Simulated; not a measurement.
# Phonon dispersion of Tl

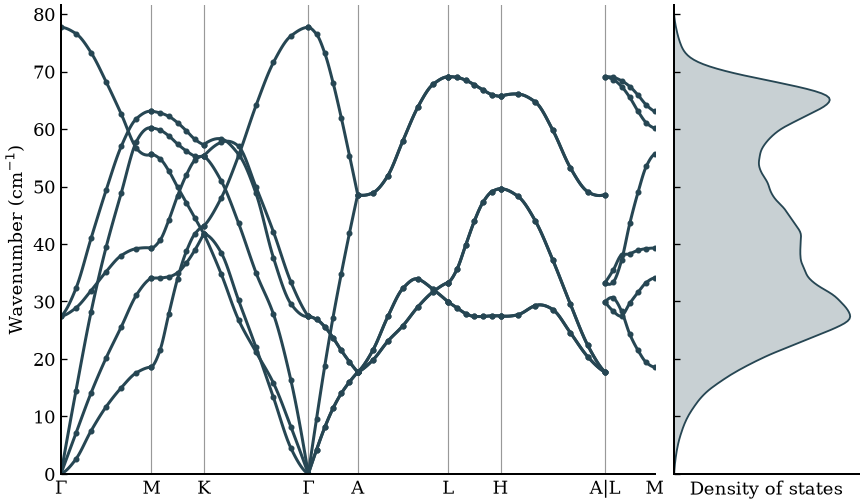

Tl (space group P6₃/mmc, No. 194), a = 3.571 Å and c = 5.671 Å. The phonons were computed with PBE from force constants that density-functional perturbation theory gave on 6 × 6 × 3 wavevectors (a plane-wave cutoff of 420 eV and 18 × 18 × 9 k-points), at the computed lattice constants. The density of states beside it is slightly smoothed. Dots mark the points of the path between which the lines are smooth curves.

Six branches are drawn, three for each of the two atoms of the primitive cell. The top of the dispersion is 77.7 cm⁻¹, reached at Γ. Half of the modes lie below 40.0 cm⁻¹. Along Γ–A, for example, the two lowest branches coincide: they are the transverse acoustic pair, which reaches 17.7 cm⁻¹ at A.

| point | frequencies (cm⁻¹) |
| --- | --- |
| Γ | 0.0 (3×), 27.4 (2×), 77.7 |
| M | 18.6, 34.1, 39.3, 55.6, 60.2, 63.1 |
| K | 41.8 (2×), 43.1, 55.3 (2×), 57.3 |
| A | 17.7 (4×), 48.6 (2×) |
| L | 29.9 (2×), 33.3 (2×), 69.1 (2×) |
| H | 27.5 (2×), 49.6 (2×), 65.7 (2×) |

Run time: 5.8 min on 1 × NVIDIA GB200 (shared by up to 2 runs) with 16 threads of Arm Neoverse V2, shared host (DFPT phonons and electron-phonon coupling, PBE, Tl, 2 atoms, k-mesh 18×18×9, cutoff 420 eV, q-mesh 6×6×3, dense mesh 36×36×20).
